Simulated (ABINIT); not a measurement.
**Run report: LaRuSi₃, positron calculation (part 1 of 2)**

LaRuSi₃ (I4mm, 5 atoms in the cell), computed with Kohn-Sham DFT of a periodic cell, LDA, JTH PAW LDA v2.0, no spin polarisation (ABINIT 10.8.3).

The structure derives from a Materials Project entry.

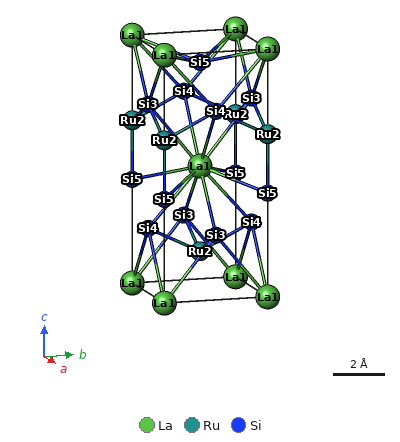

The input geometry (ball-and-stick view of the cell 2 times as large as that of the calculation, set on its symmetry axes, seen slightly off an axis; atoms are numbered from 1 in the order of the input). An atom can appear more than once, as a periodic image.

## Input
```
# Datasets
ndtset 2

# Pseudopotentials
pp_dirpath "./"
pseudos "La.LDA_PW-JTH.xml, Ru.LDA_PW-JTH.xml, Si.LDA_PW-JTH.xml"

# Structure
acell 11.0058831957 11.0058831957 11.0058831957
rprim
    -0.3661926075     0.3661926075     0.8554565731
     0.3661926075    -0.3661926075     0.8554565731
     0.3661926075     0.3661926075    -0.8554565731
ntypat 3
znucl 57 44 14
natom 5
typat 1 2 3 3 3
xred
   0.9992937100   0.9992937100            0.0
   0.6556503100   0.6556503100            0.0
   0.7606647200   0.2606647200            1/2
   0.2606647200   0.7606647200            1/2
   0.4177275300   0.4177275300            0.0

# Plane-wave basis
ecut 408.170794 eV
pawecutdg 30.0

# Exchange and correlation
ixc 7

# SCF cycle
nstep 80

# Output
iomode 3
prteig 0
prtebands 0
prtwf 0

# Dataset 1: electrons
kptopt1 1
ngkpt1 6 6 6
nshiftk1 1
shiftk1 0.0 0.0 0.0
nband1 27
occopt1 3
tsmear1 0.05 eV
tolvrs1 1.0e-10
prtden1 1

# Dataset 2: positron in the electrons' density
positron2 1
ixcpositron2 3
getden2 1
kptopt2 0
nkpt2 1
kpt2 0.0 0.0 0.0
nband2 1
occopt2 2
occ2 1.0
posocc2 1.0
toldfe2 1.0e-7
nline2 10
nnsclo2 2
optforces2 0
optstress2 0
prtden2 0
```

Launched with:
```bash
abinit run.abi > log 2>&1
```

## The program's output
```
.Version 10.8.3 of ABINIT
 DATASET    1 : space group I4 m m (#107); Bravais tI (body-center tetrag.)
================================================================================
 Values of the parameters that define the memory need for DATASET  1.
     intxc =       0    ionmov =       0      iscf =      17    lmnmax =      32
     lnmax =       8     mgfft =      40  mpssoang =       4    mqgrid =    3001
     natom =       5  nloc_mem =       2    nspden =       1   nspinor =       1
    nsppol =       1      nsym =       8    n1xccc =       1    ntypat =       3
    occopt =       3   xclevel =       1
       mpw =        1713          nfft =       64000          nkpt =          30
 PAW method is used; the additional fine FFT grid is defined by:
   mgfftf=        60    nfftf =    216000
================================================================================
================================================================================

 DATASET    2 : space group I4 m m (#107); Bravais tI (body-center tetrag.)
================================================================================
 Values of the parameters that define the memory need for DATASET  2.
     intxc =       0    ionmov =       0      iscf =      17    lmnmax =      32
     lnmax =       8     mgfft =      40  mpssoang =       4    mqgrid =    3001
     natom =       5  nloc_mem =       2    nspden =       1   nspinor =       1
    nsppol =       1      nsym =       8    n1xccc =       1    ntypat =       3
    occopt =       2   xclevel =       1
       mpw =         835          nfft =       64000          nkpt =           1
 PAW method is used; the additional fine FFT grid is defined by:
   mgfftf=        60    nfftf =    216000
================================================================================
================================================================================

--------------------------------------------------------------------------------
------------- Echo of variables that govern the present computation ------------
--------------------------------------------------------------------------------
 -outvars: echo values of preprocessed input variables --------
            acell      1.1005883196E+01  1.1005883196E+01  1.1005883196E+01 Bohr
              amu      1.38905500E+02  1.01070000E+02  2.80855000E+01
             ecut      1.50000000E+01 Hartree
           getden1          0
           getden2          1
              ixc           7
      ixcpositron1          1
      ixcpositron2          3
           jdtset        1    2
           kptopt1          1
           kptopt2          0
         kptrlatt        6    0    0      0    6    0      0    0    6
          kptrlen1     4.83632768E+01
          kptrlen2     3.00000000E+01
            natom           5
            nband1         27
            nband2          1
           ndtset           2
            ngfft          40      40      40
          ngfftdg          60      60      60
             nkpt1         30
             nkpt2          1
            nline1          4
            nline2         10
           nnsclo1          0
           nnsclo2          2
            nstep          80
             nsym           8
           ntypat           3
           occopt1          3
           occopt2          2
        optforces1          2
        optforces2          0
        optstress1          1
        optstress2          0
        pawecutdg      3.00000000E+01 Hartree
         positron1          0
         positron2          1
           prtden1          1
           prtden2          0
        prtebands           0
           prteig           0
            prtwf           0
            rprim     -3.6619260750E-01  3.6619260750E-01  8.5545657310E-01
                       3.6619260750E-01 -3.6619260750E-01  8.5545657310E-01
                       3.6619260750E-01  3.6619260750E-01 -8.5545657310E-01
           shiftk1     0.00000000E+00  0.00000000E+00  0.00000000E+00
           shiftk2     5.00000000E-01  5.00000000E-01  5.00000000E-01
          spgroup         107
           toldfe1     0.00000000E+00 Hartree
           toldfe2     1.00000000E-07 Hartree
           tolvrs1     1.00000000E-10
           tolvrs2     0.00000000E+00
           tsmear1     1.83746611E-03 Hartree
           tsmear2     1.00000000E-02 Hartree
            typat      1  2  3  3  3
           useylm           1
           xangst     -1.2864419519E-17  1.1141516307E-16  9.9574274116E+00
                       8.8062385057E-17 -2.3401890437E-17  6.5332047064E+00
                      -2.3500188930E-16  2.1327286584E+00  2.5973845349E+00
                       2.1327286584E+00  2.3500188930E-16  2.5973845349E+00
                       6.9196410486E-17 -2.7999955159E-17  4.1624314415E+00
            xcart     -2.4310229659E-17  2.1054414447E-16  1.8816810726E+01
                       1.6641378975E-16 -4.4223163755E-17  1.2345967620E+01
                      -4.4408920985E-16  4.0302730653E+00  4.9083454146E+00
                       4.0302730653E+00  4.4408920985E-16  4.9083454146E+00
                       1.3076226471E-16 -5.2912246788E-17  7.8658554423E+00
             xred      9.9929371000E-01  9.9929371000E-01  2.3104379256E-17
                       6.5565031000E-01  6.5565031000E-01  1.5159100143E-17
                       7.6066472000E-01  2.6066472000E-01  5.0000000000E-01
                       2.6066472000E-01  7.6066472000E-01  5.0000000000E-01
                       4.1772753000E-01  4.1772753000E-01  9.6581567385E-18
            znucl       57.00000   44.00000   14.00000

================================================================================

 chkinp: Checking input parameters for consistency, jdtset=   1.

 chkinp: Checking input parameters for consistency, jdtset=   2.

================================================================================
== DATASET  1 ==================================================================

--- !DatasetInfo
iteration_state: {dtset: 1, }
dimensions: {natom: 5, nkpt: 30, mband: 27, nsppol: 1, nspinor: 1, nspden: 1, mpw: 1713, }
cutoff_energies: {ecut:  15.0, pawecutdg:  30.0, }
electrons: {nelect:   3.90000000E+01, charge:   0.00000000E+00, occopt:   3.00000000E+00, tsmear:   1.83746611E-03, }
meta: {optdriver: 0, ionmov: 0, optcell: 0, iscf: 17, paral_kgb: 0, }
...

 Exchange-correlation functional for the present dataset will be:
  LDA: Perdew-Wang 92 LSD fit to Ceperley-Alder data - ixc=7
  J.P.Perdew and Y.Wang, PRB 45, 13244 (1992)

 Real(R)+Recip(G) space primitive vectors, cartesian coordinates (Bohr,Bohr^-1):
 R(1)= -4.0302731  4.0302731  9.4150551  G(1)=  0.0000000  0.1240611  0.0531064
 R(2)=  4.0302731 -4.0302731  9.4150551  G(2)=  0.1240611  0.0000000  0.0531064
 R(3)=  4.0302731  4.0302731 -9.4150551  G(3)=  0.1240611  0.1240611  0.0000000
 Unit cell volume ucvol=  6.1171876E+02 bohr^3
 Angles (23,13,12)=  1.37038008E+02  1.37038008E+02  6.23795767E+01 degrees

 Coarse grid specifications (used for wave-functions):

 getcut: wavevector=  0.0000  0.0000  0.0000  ngfft=  40  40  40
         ecut(hartree)=     15.000   => boxcut(ratio)=   2.08636

 Fine grid specifications (used for densities):

 getcut: wavevector=  0.0000  0.0000  0.0000  ngfft=  60  60  60
         ecut(hartree)=     30.000   => boxcut(ratio)=   2.21107

 getcut : COMMENT -
  Note that boxcut > 2.2 ; recall that boxcut=Gcut(box)/Gcut(sphere) = 2
  is sufficient for exact treatment of convolution.
  Such a large boxcut is a waste : you could raise ecut
  e.g. ecut=   36.666345 Hartrees makes boxcut=2

--- Pseudopotential description ------------------------------------------------
- pspini: atom type   1  psp file is ./La.LDA_PW-JTH.xml
 Pseudopotential format is: paw10
 basis_size (lnmax)=  8 (lmn_size= 32), orbitals=   0   0   1   1   2   2   3   3
 Spheres core radius: rc_sph= 2.51647158
 Shapefunction is SIN type: shapef(r)=[sin(pi*r/rshp)/(pi*r/rshp)]**2
 Radius for shape functions =  1.95079210
 Compensation charge density is not taken into account in XC energy/potential

- pspini: atom type   2  psp file is ./Ru.LDA_PW-JTH.xml
 Pseudopotential format is: paw10
 basis_size (lnmax)=  6 (lmn_size= 18), orbitals=   0   0   1   1   2   2
 Spheres core radius: rc_sph= 2.21046734
 Shapefunction is SIN type: shapef(r)=[sin(pi*r/rshp)/(pi*r/rshp)]**2
 Radius for shape functions =  2.00219127
 Compensation charge density is not taken into account in XC energy/potential

- pspini: atom type   3  psp file is ./Si.LDA_PW-JTH.xml
 Pseudopotential format is: paw10
 basis_size (lnmax)=  4 (lmn_size=  8), orbitals=   0   0   1   1
 Spheres core radius: rc_sph= 1.90944987
 Shapefunction is BESSEL type: shapef(r,l)=aa(1,l)*jl(q(1,l)*r)+aa(2,l)*jl(q(2,l)*r)
 Radius for shape functions =  1.60149249
 Compensation charge density is not taken into account in XC energy/potential

   4.17660761E+03                                ecore*ucvol(ha*bohr**3)
--------------------------------------------------------------------------------

================================================================================

--- !BeginCycle
iteration_state: {dtset: 1, }
solver: {iscf: 17, nstep: 80, nline: 4, wfoptalg: 10, }
tolerances: {tolvrs: 1.00E-10, }
...

     iter   Etot(hartree)      deltaE(h)  residm     nres2
 ETOT  1  -139.48790566291    -1.395E+02 8.369E+00 3.569E+01
 ETOT  2  -140.53005506913    -1.042E+00 6.519E-02 8.237E+01
 ETOT  3  -140.30873254395     2.213E-01 2.204E-02 3.164E+00
 ETOT  4  -140.31868732853    -9.955E-03 3.695E-02 1.195E+00
 ETOT  5  -140.31653449581     2.153E-03 9.424E-03 9.754E-02
 ETOT  6  -140.31714911267    -6.146E-04 1.055E-02 3.631E-02
 ETOT  7  -140.31757818725    -4.291E-04 4.716E-03 1.871E-02
 ETOT  8  -140.31778592763    -2.077E-04 1.170E-02 1.730E-03
 ETOT  9  -140.31794420583    -1.583E-04 4.328E-03 2.785E-03
 ETOT 10  -140.31801504825    -7.084E-05 2.111E-03 2.277E-04
 ETOT 11  -140.31805368368    -3.864E-05 2.710E-03 2.508E-04
 ETOT 12  -140.31807530421    -2.162E-05 1.119E-03 1.946E-05
 ETOT 13  -140.31808857982    -1.328E-05 1.263E-03 4.456E-05
 ETOT 14  -140.31809701992    -8.440E-06 8.370E-04 3.159E-06
 ETOT 15  -140.31810266926    -5.649E-06 7.520E-04 1.550E-05
 ETOT 16  -140.31810654886    -3.880E-06 8.145E-04 4.487E-07
 ETOT 17  -140.31810928512    -2.736E-06 6.888E-04 6.982E-06
 ETOT 18  -140.31811124524    -1.960E-06 6.797E-04 4.873E-07
 ETOT 19  -140.31811267166    -1.426E-06 4.955E-04 4.307E-06
 ETOT 20  -140.31811371385    -1.042E-06 5.013E-04 5.471E-07
 ETOT 21  -140.31811448601    -7.722E-07 3.166E-04 1.563E-06
 ETOT 22  -140.31811506090    -5.749E-07 3.448E-04 5.935E-07
 ETOT 23  -140.31811548905    -4.281E-07 2.383E-04 5.086E-07
 ETOT 24  -140.31811581127    -3.222E-07 3.161E-04 5.110E-07
 ETOT 25  -140.31811605562    -2.444E-07 1.969E-04 8.456E-07
 ETOT 26  -140.31811624145    -1.858E-07 2.727E-04 1.632E-06
 ETOT 27  -140.31811637420    -1.327E-07 1.558E-04 7.744E-08
 ETOT 28  -140.31811648063    -1.064E-07 2.231E-04 8.501E-08
 ETOT 29  -140.31811656144    -8.081E-08 1.193E-04 4.930E-08
 ETOT 30  -140.31811662305    -6.162E-08 1.752E-04 7.099E-08
 ETOT 31  -140.31811667012    -4.707E-08 8.926E-05 2.324E-08
 ETOT 32  -140.31811670620    -3.608E-08 1.332E-04 3.637E-08
 ETOT 33  -140.31811673384    -2.765E-08 6.563E-05 1.449E-09
 ETOT 34  -140.31811675512    -2.128E-08 9.895E-05 2.050E-08
 ETOT 35  -140.31811677149    -1.637E-08 4.768E-05 5.486E-11

 At SCF step   35       nres2   =  5.49E-11 < tolvrs=  1.00E-10 =>converged.

 Cartesian components of stress tensor (hartree/bohr^3)
  sigma(1 1)=  1.70379702E-04  sigma(3 2)=  0.00000000E+00
  sigma(2 2)=  1.70379702E-04  sigma(3 1)=  0.00000000E+00
  sigma(3 3)=  1.67149118E-04  sigma(2 1)=  0.00000000E+00

--- !ResultsGS
iteration_state: {dtset: 1, }
comment   : Summary of ground state results
lattice_vectors:
- [ -4.0302731,   4.0302731,   9.4150551, ]
- [  4.0302731,  -4.0302731,   9.4150551, ]
- [  4.0302731,   4.0302731,  -9.4150551, ]
lattice_lengths: [  11.00588,   11.00588,   11.00588, ]
lattice_angles: [137.038, 137.038,  62.380, ] # degrees, (23, 13, 12)
lattice_volume:   6.1171876E+02
convergence: {deltae: -1.637E-08, res2:  5.486E-11, residm:  4.768E-05, diffor: null, }
etotal    :  -1.40318117E+02
entropy   :   0.00000000E+00
fermie    :   2.83948162E-01
cartesian_stress_tensor: # hartree/bohr^3
- [  1.70379702E-04,   0.00000000E+00,   0.00000000E+00, ]
- [  0.00000000E+00,   1.70379702E-04,   0.00000000E+00, ]
- [  0.00000000E+00,   0.00000000E+00,   1.67149118E-04, ]
pressure_GPa:  -4.9811E+00
xred      :
- [  9.9929E-01,   9.9929E-01,   2.3104E-17, La]
- [  6.5565E-01,   6.5565E-01,   1.5159E-17, Ru]
- [  7.6066E-01,   2.6066E-01,   5.0000E-01, Si]
- [  2.6066E-01,   7.6066E-01,   5.0000E-01, Si]
- [  4.1773E-01,   4.1773E-01,   9.6582E-18, Si]
cartesian_forces: # hartree/bohr
- [ -5.14776301E-19,  -4.71408214E-19,  -1.73818992E-03, ]
- [ -2.86163565E-19,  -2.59550439E-20,   1.29979767E-03, ]
- [  1.60052354E-19,  -2.30260428E-19,  -2.08746638E-03, ]
- [  1.56794796E-19,   6.33843752E-19,  -2.08746638E-03, ]
- [  4.84092716E-19,   9.37799338E-20,   4.61332501E-03, ]
force_length_stats: {min:   1.29979767E-03, max:   4.61332501E-03, mean:   2.36524908E-03, }
...

 Integrated electronic density in atomic spheres:
 ------------------------------------------------
 Atom  Sphere_radius  Integrated_density
    1        2.51647          7.95948540
    2        2.21047         13.88345457
    3        1.90945          1.51809859
    4        1.90945          1.51809859
    5        1.90945          1.54418844

================================================================================

 ----iterations are completed or convergence reached----

 Mean square residual over all n,k,spin=   18.352E-08; max=  47.678E-06
 reduced coordinates (array xred) for    5 atoms
       0.999293710000      0.999293710000      0.000000000000
       0.655650310000      0.655650310000      0.000000000000
       0.760664720000      0.260664720000      0.500000000000
       0.260664720000      0.760664720000      0.500000000000
       0.417727530000      0.417727530000      0.000000000000
 rms dE/dt=  2.4806E-02; max dE/dt=  4.3393E-02; dE/dt below (all hartree)
    1       0.016406409735      0.016406409735     -0.016406409735
    2      -0.012196410947     -0.012196410947      0.012196410947
    3       0.019694866869      0.019694866869     -0.019694866869
    4       0.019694866869      0.019694866869     -0.019694866869
    5      -0.043393453494     -0.043393453494      0.043393453494

 cartesian coordinates (angstrom) at end:
    1     -0.00000000000000     0.00000000000000     9.95742741158359
    2      0.00000000000000    -0.00000000000000     6.53320470635933
    3     -0.00000000000000     2.13272865841221     2.59738453488390
    4      2.13272865841221     0.00000000000000     2.59738453488390
    5      0.00000000000000    -0.00000000000000     4.16243144149792
```

The ABINIT run behind this (5 atoms in its input) took 3.6 min of wall time on one thread of Arm Neoverse V1. The host was shared with other jobs, which can slow a run.
